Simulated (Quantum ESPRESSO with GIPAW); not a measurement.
# 17O shielding of Li2O under strain

GIPAW runs (PBEsol, plane-wave PAW from pslibrary 1.0.0 recipes, cutoffs 55 and 330 Ry, one 6×6×6 mesh for all shielding runs; Quantum ESPRESSO with GIPAW, a patched development version; no spin-orbit coupling, no macroscopic shape term) on Li2O, space group R-3m before straining. The cell below is strained equally along all axes, and the atoms are relaxed in pw.x at each strain, zero included.

```
O Li
1.0
     1.81200    1.04616    2.65667
    -1.81200    1.04616    2.65667
     0.00000   -2.09232    2.65667
O Li
1 2
Direct
  0.00000 0.00000 0.00000
  0.75319 0.75319 0.75319
  0.24681 0.24681 0.24681
```

The cell is an entry of the Crystallography Open Database; it need not be the form that is stable at ambient conditions.

The bonds are those of O (atom 1; bound to Li8). One row is withheld.

```csv
strain (%),mean bond (Å),σ_iso O (ppm),σ_iso Li (ppm),span O (ppm)
-2,2.1014,180.42,78.492,8.7
-1.5,2.1121,179.25,78.639,8.4
-1,2.1227,?,?,?
0,2.1440,175.71,79.066,7.7
+0.5,2.1547,174.52,79.208,7.4
+1,2.1654,173.30,79.344,7.1
+2,2.1867,170.86,79.601,6.5
```

**Task.** Fit σ_iso of O against strain, judge whether a straight line is enough, and predict the withheld row at -1 %.

1. With n = 6: Σx = 0.000, Σy = 1054.06, Σx² = 11.5000, Σxy = -27.435.

2. Slope b = (nΣxy − ΣxΣy)/(nΣx² − (Σx)²) = -2.39 ppm per %, intercept a = (Σy − bΣx)/n = 175.68 ppm.

3. Residuals (run less line), in the order of the table: -0.03, -0.01, +0.03, +0.04, +0.01, -0.05 ppm. They bend in one sense; the largest is 0.5 % of the range of σ, so a line serves for most purposes and a parabola takes up the rest: σ = 175.71 − 2.389 x − 0.018 x², with residuals of 0.01 ppm or less.

4. At -1 % (inside the fitted range) the line gives 178.06 ppm and the parabola 178.08 ppm.

5. The run gives:

```csv
strain (%),mean bond (Å),σ_iso O (ppm),σ_iso Li (ppm),span O (ppm)
-1,2.1227,178.05,78.782,8.2
```

Prediction less run: the line misses by +0.01 ppm, the parabola by +0.03 ppm. By the parabola, a strain of +1 % changes σ of O by -2.41 ppm and one of −1 % by +2.37 ppm; the mean slope is -2.39 ppm per %, or 1.1 ppm for 0.01 Å of mean bond length. The shift moves the opposite way, scaled by the slope of a reference line. Over the table σ of Li goes from 78.49 to 79.60 ppm. Zero strain is the database's lattice with relaxed atoms, not this functional's rest cell, and neither cutoff nor mesh was tested for the slopes. The omitted shape term, common to all sites, changes with strain too. This build of gipaw.x prints that it is not audited and that its numbers are no references by themselves. The relaxations ran on cheaper settings and stop at small residual forces, which adds noise that small residuals can't be told from. 17O is quadrupolar, so a real line also moves with the field gradient, which is not computed here. pw.x warned of eigenvalues not converged in some cycles of these runs, which then met the threshold.

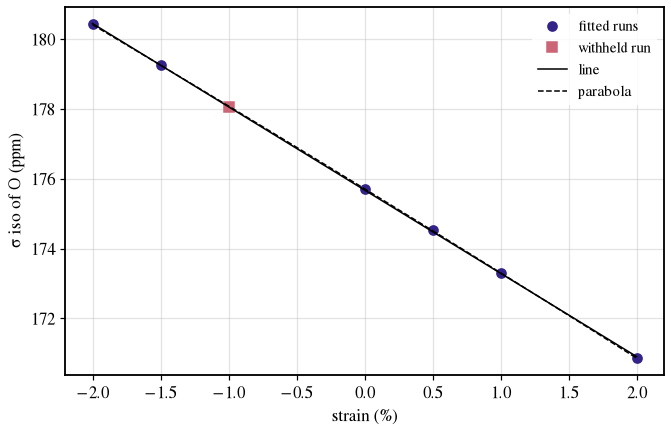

σ_iso of O against strain.

Measured cost of this study's runs, whether or not they are used above (PBEsol, Li2O, 3 atoms, k-mesh 6×6×6, cutoff 55 Ry), all on 4 MPI ranks of Arm Neoverse V2, shared host:

| program | run | runs | wall time |
| --- | --- | --- | --- |
| Quantum ESPRESSO's pw.x | SCF | 7 | 7 to 8.5 s each |
| Quantum ESPRESSO's gipaw.x | NMR shieldings | 7 | 28 to 38 s each |

Each time is that of one step. Some steps read the files of earlier runs, which need not all be listed here.

[Banner, clock, file and message-heading lines were taken out of the pw.x and gipaw.x logs.]

[Logs are printed without paths, hosts, clocks, repeated set-up lines and the standing remarks that a program may print on its own settings, such as how far it seeks lower states.]

[Hosts, paths, dates, database ids (printed as entryN), source tags and the programs' standing remarks are cut or masked in the printed files.]

[This study's Quantum ESPRESSO runs used a patched development version (8.0dev).]
